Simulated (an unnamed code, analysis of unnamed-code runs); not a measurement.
## hole on Cl: energy with the carrier kept on the first site against fraction of the hop, fitted and tested on a withheld row

System: hole on Cl, 16 Li, 8 Zn and 32 Cl in the cell. Cell as run: a = 10.232, b = 10.232, c = 10.232 Å, angles 90.0, 90.0, 90.0°, 56 atoms. From the study “Moving an added hole between Cl sites in Li2ZnCl4 (Fd-3m)”.

Method: energies of the points on the straight line between the two relaxed structures, PBEsol+U (Cl p 6.0 eV); PAW set soft_1 (analysis of the unnamed code runs 0.2.0). Settings shared by all rows: cutoff 420 eV, 1×1×1 k-mesh, smearing width 0.01 eV. The cell carries charge +1 in a uniform background. A straight line need not be the lowest path, so the true barrier at this U can be lower, or higher if the ends can still break their symmetry.

Atoms on the straight line between the two relaxed structures; the second site's minimum lies at 0.000 eV.

The table, with one value held back:

```
fraction of the hop  energy with the carrier kept on the first site (eV)
                  0                                                0.000
              0.125                                                    ?
               0.25                                                0.178
              0.375                                                0.392
                0.5                                                0.682
              0.625                                                1.042
```

**Question.** What energy with the carrier kept on the first site should the row at fraction of the hop = 0.125 hold? Fit a suitable law to the other rows.

**Law.** A carrier kept on its first site sees a nearly harmonic surface as the atoms move towards the structure of the second site, so its energy rises as λ x² from the minimum, with a cubic term for anharmonicity. In symbols, E = c2 x² + c3 x³, with energy with the carrier kept on the first site in eV.

**Fit.** Least squares on 4 rows gives c2 = 2.96845 and c3 = -0.4814.

```
fraction of the hop  computed     fit  computed − fit
               0.25     0.178  0.1780          0.0000
              0.375     0.392  0.3921         -0.0001
                0.5     0.682  0.6819          0.0001
              0.625     1.042  1.0420          0.0000
```

Carried on to x = 1 the fit gives c2 + c3 = 2.49 eV, an estimate of the reorganisation energy beyond the rows computed; at x = 1/2 it gives 0.682 eV.

**Prediction.** At fraction of the hop = 0.125 the law predicts 0.0454 eV. The computed value is 0.046 eV, within one unit of its last digit of the prediction. The row lies between zero, where the law vanishes, and the first fitted row, so this is an interpolation. The miss is of the size of the rounding of the printed values.

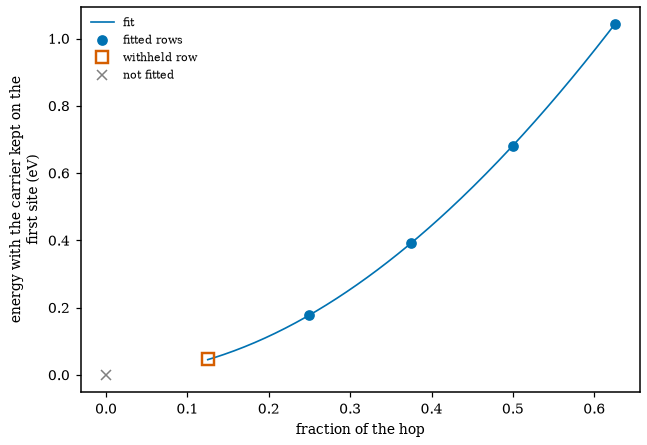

The rows, the fitted law and the withheld row.

Measured cost of this study's runs, whether or not they are used above (unnamed code, Li2ZnCl4, 56 atoms, k-mesh 1×1×1, cutoff 420 eV), all on 4 threads of Arm Neoverse V2, shared host:

| run | level | charge | runs | wall time |
| --- | --- | --- | --- | --- |
| relaxation of atoms | PBEsol+U | 0 | 1 | 21 s |
| relaxation of atoms | PBEsol+U, spin-polarised | +1 | 2 | 95 s to 1.9 min each |
| SCF, from a saved state | PBEsol+U, spin-polarised | +1 | 10 | 30 s to 3.4 min each |
| SCF | PBEsol+U, spin-polarised | +1 | 1 | 42 s |

Each time is that of one step. Some steps read the files of earlier runs, which need not all be listed here.

[Logs are printed without paths, hosts, clocks, repeated set-up lines and the standing remarks that a program may print on its own settings, such as how far it seeks lower states.]

[Hosts, paths, dates, database ids (printed as entryN), source tags and the programs' standing remarks are cut or masked in the printed files.]
